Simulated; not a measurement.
## Single-point calculation, with input and output: GaAs

System: GaAs (4 atoms in the cell).
Method: DFT PBEsol, scalar-relativistic, plane waves, PAW, no spin polarisation.

The structure derives from a Materials Project entry.

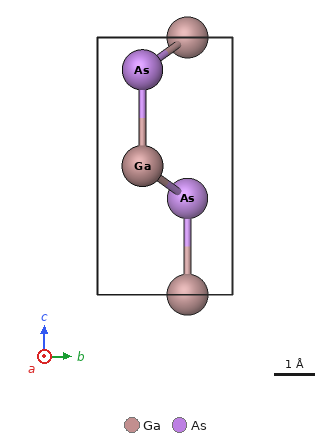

*The input geometry (ball-and-stick view of the cell of the calculation, along the a axis).*

Near neighbours in the crystal (not all of them lie inside the picture): Ga has 4 As at 2.45 to 2.46 Å; As has 4 Ga at 2.45 to 2.46 Å.

The input
```yaml
crystal:
  lattice:
    - [3.99359044, 0.0, 0.0]
    - [-1.99679522, 3.45855078, 0.0]
    - [0.0, 0.0, 6.58610919]
  atoms:
    - { symbol: Ga, position: [0.33333333, 0.66666667, 0.9999841] }
    - { symbol: Ga, position: [0.66666667, 0.33333333, 0.4999841] }
    - { symbol: As, position: [0.33333333, 0.66666667, 0.3740159] }
    - { symbol: As, position: [0.66666667, 0.33333333, 0.8740159] }
basis:
  ecutwfc: 420
kpoints:
  mp_grid: { grid: [6, 6, 4] }
hamiltonian:
  xc: pbesol
scf:
  occupations: { method: gaussian, width: 0.1 }
output:
  forces: true
  stress: true
  eigenvalues: true
```

Launch command:
```bash
dft run input.yaml --threads 8 --pin off --max-ram 20480MiB --backend cpu --events-out ev --progress --plain --runs-dir out
```

What the program printed
```
Engine: dft, x86_64-unknown-linux-gnu
Pseudopotentials: kind: paw
Pseudopotential: Ga, paw, valence charge 13, recommended cutoff 420 eV (normal), Ga.paw
Pseudopotential: As, paw, valence charge 15, recommended cutoff 420 eV (normal), As.paw
Functional definition: PBEsol
  exchange = pbesol_x
  correlation = pbesol_c
Crystal: 4 atoms, lattice volume = 90.968 Å³
Basis set: ecut = 420 eV, 1763 PW (Γ), exchange–correlation on 54×54×90 points (8 copies of the dense FFT grid, shifted against one another)
Bands: 34, of which v1, the nominal top of the filled ones, is band 28 counted from 1 (27 counted from 0)
Symmetry: 12 space group operations
Space group: P63mc (ITA 186), of the structure as read, at distance tolerance 4.5e-5 Å
k-points: 21 of 144 (time reversal used)
Non-local potential: Ga, projectors of the file, l = 0: 2, l = 1: 2, l = 2: 3, l = 3: 1
Non-local potential: As, projectors of the file, l = 0: 2, l = 1: 2, l = 2: 3, l = 3: 1
PAW form: soft (Blöchl's): semilocal exchange-correlation on the pseudo side does not see the compensation charge
PAW frozen core: Ga, regenerated for the run's functional, and the local potential with it (the file was generated under x = pbe(κ = 0.804, μ = 0.2195149727645171), c = pbe(β = 0.06672455060314922))
PAW frozen core: As, regenerated for the run's functional, and the local potential with it (the file was generated under x = pbe(κ = 0.804, μ = 0.2195149727645171), c = pbe(β = 0.06672455060314922))
PAW one-centre angular grid: Ga, 590 points (default); XC on 64 Gauss nodes
PAW one-centre angular grid: As, 590 points (default); XC on 64 Gauss nodes
Initial density: superposition of atomic densities (neutral atoms: chi_scale 0, normalization atom), corrected by the library's trained network
Initial wavefunctions: pseudopotential atomic-orbital guess
Functional: x = pbesol(κ = 0.804, μ = 0.12345679012345678), c = pbesol(β = 0.046)
SCF iter   1: F=—  HF=-17113.655617 eV  |F-HF|=—  |Δ(HF+E_count)|=         —  Δρ=2.76e-3  dr2=1.12e-2  ethr=1.77e-3  ⟨swp⟩=5.5  Hψ=2711  notcnv=0
preconditioner: auto → Resta (q_TF=auto, 2.516 Å⁻¹)  ε∞=3.6  [insulator: Δε(μ)=0.386 eV  Ē_g=14.536 eV  σ=0.100 eV  W_gap=0.99  n_scr=22 (ndim 8)  ℏωp=23.4 eV  f_vac=0.083  D(μ)=0.01/eV (n_scr^D=0)  ε∞_Penn≈3.6]
SCF iter   2: F=—  HF=-17113.649931 eV  |F-HF|=—  |Δ(HF+E_count)|=   5.69e-3  Δρ=1.45e-3  dr2=2.72e-3  ethr=2.01e-5  ⟨swp⟩=2.5  Hψ=1462  notcnv=0
SCF iter   3: F=—  HF=-17113.649579 eV  |F-HF|=—  |Δ(HF+E_count)|=   3.52e-4  Δρ=5.10e-4  dr2=3.24e-4  ethr=4.86e-6  ⟨swp⟩=2.0  Hψ=1062  notcnv=0  defer=1
SCF iter   4: F=—  HF=-17113.649568 eV  |F-HF|=—  |Δ(HF+E_count)|=   1.09e-5  Δρ=2.39e-4  dr2=7.84e-5  ethr=5.79e-7  ⟨swp⟩=2.0  Hψ=1062  notcnv=0  defer=1
SCF iter   5: F=—  HF=-17113.649553 eV  |F-HF|=—  |Δ(HF+E_count)|=   1.51e-5  Δρ=1.05e-4  dr2=1.08e-5  ethr=1.40e-7  ⟨swp⟩=2.0  Hψ=1062  notcnv=0  defer=1
SCF iter   6: F=—  HF=-17113.649563 eV  |F-HF|=—  |Δ(HF+E_count)|=   1.03e-5  Δρ=1.66e-5  dr2=2.47e-7  ethr=1.93e-8  ⟨swp⟩=2.0  Hψ=852  notcnv=0  defer=1
SCF iter   7: F=-17113.649564 eV  HF=-17113.649564 eV  |F-HF|=2.40e-8  |Δ(HF+E_count)|=   6.05e-7  Δρ=3.67e-6  dr2=1.63e-8  ethr=1.79e-10  ⟨swp⟩=7.6  Hψ=3155  notcnv=0
SCF 1 converged in 7 iterations: F = -17113.649564 eV  dr2 = 1.63e-8
  greatest PAW one-centre occupation: 0.999 electrons in one spin orbital (limit 2), on the As atom at site 3 (counted from 0), in its partial waves of l = 2
```

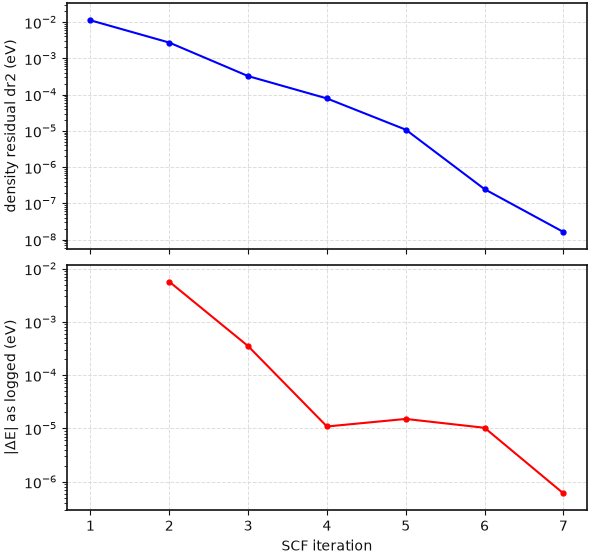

*Convergence of the self-consistent field: density residual dr2 and size of the energy change against the SCF iteration.*

The residual falls at every step.

```
SCF converged after 7 iterations
Free energy (F): -17113.649564 eV
Harris-Foulkes:  -17113.649564 eV  (|F-HF|=2.40e-8)
Internal energy: -17113.649542 eV  (E = F + TS)
E sigma→0 (E₀):  -17113.649553 eV
Entropy (-TS):   -0.000022 eV (-0.006 meV/atom)
Fermi energy:    8.267444 eV
--- Per-component energies (eV) ---
  E_band       = -636.597423
  E_kinetic    = 438.587771
  E_local      = -7872.141037  (includes V_loc(G=0)·N_el)
  E_nonlocal   = -484.346189
  E_hartree    = 3958.862971
  E_xc         = -294.246582
  E_vxc        = -274.571295  (∫ρ·V_xc dr)
  E_paw        = -7485.878343  (= ΣΔE_a)
  E_vpaw       = -361.848536  (= ΣTr[D̂ρ^β])
  E_aug_tail   = -0.000247  (compensation charges beyond the density's cutoff)
  E_ewald      = -5378.146699
  E_core_change = 3.658813  (= ΣΔE_core)
  E_smearing   = -0.000022  (= −TS)
  E_closure    = -0.000000  (closes the sum)
  Σ components = -17113.649564   (vs F -17113.649564, Δ=0.00e0)
--- Forces (eV/Å), atoms counted from 1 ---
  atom   1  Ga     0.00000000     0.00000000     0.00698082
  atom   2  Ga     0.00000000    -0.00000000     0.00698082
  atom   3  As     0.00000000     0.00000000    -0.00697849
  atom   4  As    -0.00000000    -0.00000000    -0.00697849
  max |Σ_I F_I| component: 4.66e-6 eV/Å
--- Stress (GPa, compression-positive) ---
       -0.218277       0.000000       0.000000
       -0.000000      -0.218277       0.000000
        0.000000       0.000000      -0.504259
  P = ⅓ Tr σ = -0.3136 GPa (-3.136 kbar)
--- Band table (eV; the first three rows and the last of 21) ---
  k-point 0: bands = ["-27.1918", "-27.1915", "-27.1873", "-27.1873", "-27.1868", "-27.1868", "-27.1781", "-27.1781", "-27.1776", "-27.1776", "-6.9002", "-6.8216", "-6.8174", "-6.8174", "-6.8047", "-6.8047", "-6.7498", "-6.7498", "-6.7377", "-6.7377", "-4.7497", "-3.0139", "1.3180", "6.8088", "6.8088", "7.8745", "8.0618", "8.0618", "8.4573", "8.6904", "11.5054", "11.5054", "11.8699", "13.4153"]
  k-point 1: bands = ["-27.1918", "-27.1916", "-27.1872", "-27.1872", "-27.1868", "-27.1868", "-27.1780", "-27.1780", "-27.1777", "-27.1777", "-6.8896", "-6.8343", "-6.8159", "-6.8159", "-6.8070", "-6.8070", "-6.7477", "-6.7477", "-6.7392", "-6.7392", "-4.5706", "-3.3962", "2.0555", "5.9011", "6.9547", "6.9547", "7.8248", "7.8248", "8.8864", "9.7567", "11.7390", "11.7390", "11.9810", "13.0296"]
  k-point 2: bands = ["-27.1917", "-27.1917", "-27.1870", "-27.1870", "-27.1870", "-27.1870", "-27.1779", "-27.1779", "-27.1779", "-27.1779", "-6.8629", "-6.8629", "-6.8118", "-6.8118", "-6.8118", "-6.8118", "-6.7431", "-6.7431", "-6.7431", "-6.7431", "-4.0689", "-4.0689", "3.7667", "3.7667", "7.3476", "7.3476", "7.3476", "7.3476", "9.4244", "9.4244", "12.3197", "12.3197", "12.3197", "12.3197"]
  k-point 20: bands = ["-27.1909", "-27.1909", "-27.1870", "-27.1870", "-27.1868", "-27.1868", "-27.1774", "-27.1774", "-27.1774", "-27.1774", "-6.9132", "-6.9132", "-6.7904", "-6.7904", "-6.7889", "-6.7889", "-6.7466", "-6.7466", "-6.7462", "-6.7462", "-2.4105", "-2.4105", "1.3052", "1.3052", "4.1750", "4.1750", "6.3049", "6.3049", "10.0383", "10.0383", "12.6947", "12.6947", "14.2152", "14.2152"]
```

Summary

| quantity | value |
| --- | --- |
| outcome | converged |
| space group (tolerance 0.01 Å) | P6₃mc (186) |
| electrons treated | 56 |
| free energy | −17113.6496 eV |
| Fermi energy | 8.267 eV |
| gap on the k-point mesh | 0.40 eV |
| pressure | −0.31 GPa |
| largest force (length of the vector) | 0.007 eV/Å |
| hardware | 8 threads of Intel Xeon (Sapphire Rapids), 176 GiB of memory available, shared host |
| wall time | 1.1 s (CPU time 6 s) |
| peak memory | 0.49 GiB |
